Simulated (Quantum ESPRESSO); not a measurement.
# The Mn K edge of MnSe with and without a core hole

MnSe in the cubic space group F4̄3m, with a = 5.820 Å. The nearest neighbours of the Mn atom in question are four Se at 2.52 Å. The Mn K edge was computed with LDA in Quantum ESPRESSO's XSpectra, from dipole transitions into the empty bands. Each line is drawn as a Lorentzian of 0.58 eV half width that widens to 1.75 eV at 25 eV.

Both curves are for the same site and scaled to the same mean over the first 20 eV, so a change of the whole doesn't show. Each counts energy from its own Fermi level.

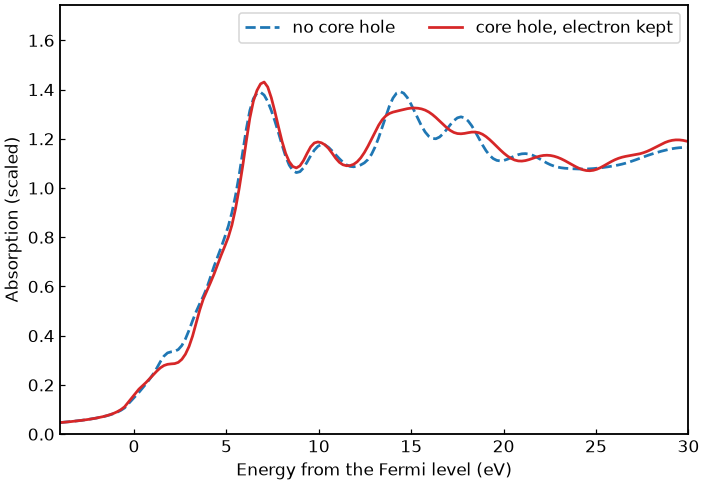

Point by point the curves differ by up to 7 % of the greatest height. In a metal the hole can pull levels below the Fermi level, where they fill and no longer absorb. A strong maximum moves from 6.8 to 7.0 eV. Quadrupole transitions into the 3d states, which add to the pre-edge, are left out. With holes 5.8 Å apart the shape may not be converged with the size of the cell. The run starts from one simple magnetic order, which needn't be the measured one.

Measured cost of the runs behind these results (MnSe, cutoff 57 Ry), all on 4 MPI ranks of Arm Neoverse V1, shared host:

| program | run | level | atoms | k-mesh | core hole | wall time |
| --- | --- | --- | --- | --- | --- | --- |
| Quantum ESPRESSO's pw.x | SCF | LDA, spin-polarised | 2 | 8×8×8 | – | 14 s |
| Quantum ESPRESSO's xspectra.x | absorption spectrum | LDA | 2 | 7×7×7 | – | 73 s |
| Quantum ESPRESSO's pw.x | SCF | LDA, spin-polarised | 8 | 5×5×5 | XCH | 4.8 min |
| Quantum ESPRESSO's xspectra.x | absorption spectrum | LDA | 8 | 4×4×4 | XCH | 2.2 min |

Each time is that of one step. Some steps read the files of earlier runs, which need not all be listed here.

[This study's Quantum ESPRESSO runs used version 7.5.]
